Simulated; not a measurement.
## Single-point calculation of C₄H₆NiO₂

The run: single-point calculation of C₄H₆NiO₂ (trans-NiMe2(CO)2). Method and program: UKS PBE0-d3bjatm/def2-TZVP.

The geometry comes from this level: PBE0-D4/def2-SVP. Figures and captions count atoms from 1; the log counts them from 0 in places.

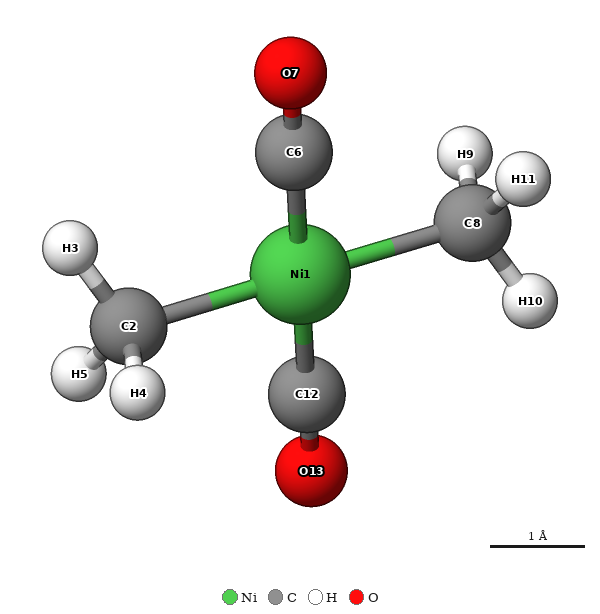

*The input geometry (ball-and-stick view, seen at a tilt; atoms are numbered from 1 in the order of the input). Sticks mark near contacts.*

Bond lengths as drawn: C–H 1.10 Å, C–Ni 1.77 to 1.98 Å and C–O 1.14 Å.

## Input
```yaml
crystal:
  periodic: [false, false, false]
  atoms:
    - {symbol: Ni, position_ang: [0.005225, -0.000422, -0.002898]}
    - {symbol: C, position_ang: [1.987665, -0.010984, 0.013418]}
    - {symbol: H, position_ang: [2.417790, 0.856795, 0.536009]}
    - {symbol: H, position_ang: [2.316553, 0.029300, -1.039729]}
    - {symbol: H, position_ang: [2.416434, -0.916993, 0.467148]}
    - {symbol: C, position_ang: [0.004192, 1.769334, 0.006002]}
    - {symbol: O, position_ang: [-0.007740, 2.904610, 0.018875]}
    - {symbol: C, position_ang: [-1.979196, 0.009047, -0.029500]}
    - {symbol: H, position_ang: [-2.321779, 0.008969, 1.019842]}
    - {symbol: H, position_ang: [-2.406629, -0.876000, -0.524553]}
    - {symbol: H, position_ang: [-2.399735, 0.898726, -0.522135]}
    - {symbol: C, position_ang: [-0.008633, -1.768583, 0.018532]}
    - {symbol: O, position_ang: [-0.024156, -2.903787, 0.038979]}
basis:
  gaussian: {orbitals: def2-TZVP, fitting: {mean_field: def2-universal-jkfit}}
magnetization: {spin_polarized: true, initial_magnetization: 0}
hamiltonian: {xc: {name: PBE0}, dispersion: d3bjatm}
scf: {lower_state_search: off}
output: {forces: true}
```

Machine: 4 threads of Arm Neoverse N1, 45 GiB of memory available, shared host.

Run as:
```bash
dft run in.yaml --threads 4 --pin off --events-out ev --progress --plain --max-ram 4787MiB
```

## What the program printed
```
Functional definition: PBE0
  name "PBE0"
  cite "Adamo & Barone, J. Chem. Phys. 110, 6158 (1999) doi:10.1063/1.478522"
  cite "Perdew, Burke & Ernzerhof, Phys. Rev. Lett. 77, 3865 (1996) doi:10.1103/PhysRevLett.77.3865"
  parent pbe
  parameter a = 0.25
  parameter kappa = 0.804
  parameter beta = 0.06672455060314922
  exchange = (1 - a)*pbe_x(kappa = kappa, mu = beta*pi^2/3) + a*exact_x
  correlation = pbe_c(beta = beta)
these checks for a lower state are left out or cut short: stability, starts, cluster_reference, orbital_swaps, neighbouring_geometries, increment
826 factors; integrals over basis functions are off by at most 8.8e-1 eV
mean field evaluation 1: about -49358.1163 eV, gradient 5.8e1 eV
mean field evaluation 2: about -49066.3876 eV, gradient 3.5e2 eV
mean field evaluation 4: about -49370.0027 eV, gradient 1.8e1 eV
mean field evaluation 8: about -49370.6980 eV, gradient 1.4e-1 eV
mean field evaluation 16: about -49370.6943 eV, gradient 8.0e-4 eV
mean field -49370.69432643 eV, -1814.3395518376 hartree, gradient 5.0e-6 eV, S^2 0.000000; 0 other end points of the search recorded, 0 dependent functions left out
the calculation of the forces begins
reference -49370.69436123 eV, -1814.3395531165 hartree; 37, 37 occupied and 230, 230 virtual orbitals, 826 factors
Total energy: -49370.98119369 eV, -1814.3500940151 hartree
Atom 0 at     0.005225    -0.000422    -0.002898 Å, force     0.003351     0.005685     0.000329 eV/Å
Atom 1 at     1.987665    -0.010984     0.013418 Å, force     0.413659    -0.002311    -0.003855 eV/Å
Atom 2 at     2.417790     0.856795     0.536009 Å, force    -0.150555    -0.221803    -0.132150 eV/Å
Atom 3 at     2.316553     0.029300    -1.039729 Å, force    -0.126034    -0.009041     0.257137 eV/Å
Atom 4 at     2.416434    -0.916993     0.467148 Å, force    -0.147039     0.234192    -0.114801 eV/Å
Atom 5 at     0.004192     1.769334     0.006002 Å, force    -0.025198     0.594737     0.009521 eV/Å
Atom 6 at    -0.007740     2.904610     0.018875 Å, force     0.020940    -0.615342    -0.011191 eV/Å
Atom 7 at    -1.979196     0.009047    -0.029500 Å, force    -0.411486     0.002529     0.003447 eV/Å
Atom 8 at    -2.321779     0.008969     1.019842 Å, force     0.131182    -0.000072    -0.256395 eV/Å
Atom 9 at    -2.406629    -0.876000    -0.524553 Å, force     0.149506     0.225917     0.125308 eV/Å
Atom 10 at    -2.399735     0.898726    -0.522135 Å, force     0.147067    -0.227933     0.124980 eV/Å
Atom 11 at    -0.008633    -1.768583     0.018532 Å, force    -0.024676    -0.602420     0.012344 eV/Å
Atom 12 at    -0.024156    -2.903787     0.038979 Å, force     0.019281     0.615861    -0.014673 eV/Å
Dipole moment:     0.000207     0.002490    -0.002964 e Å
Checks for a lower state left out: stability, starts, cluster_reference, orbital_swaps, neighbouring_geometries, increment
```

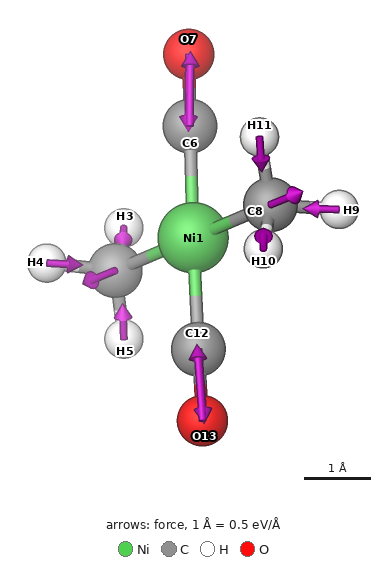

*Forces on the atoms as pink arrows (ball-and-stick view, seen at a tilt; atoms are numbered from 1 in the order of the input); the smallest are left out.*

The largest act on O7, O13 (0.62 eV/Å); C12 (0.60 eV/Å); C6 (0.60 eV/Å); C2, C8 (0.41 eV/Å), among others. The geometry is not a stationary point of this energy.

## Summary

- outcome: converged
- total energy: −49370.9812 eV
- mean-field energy: −49370.6944 eV
- dispersion energy: −0.2868 eV
- largest force (length of the vector): 0.616 eV/Å
- dipole moment: 0.02 D
- wall time: 11 s (CPU time 40 s)
- peak memory: 0.65 GiB
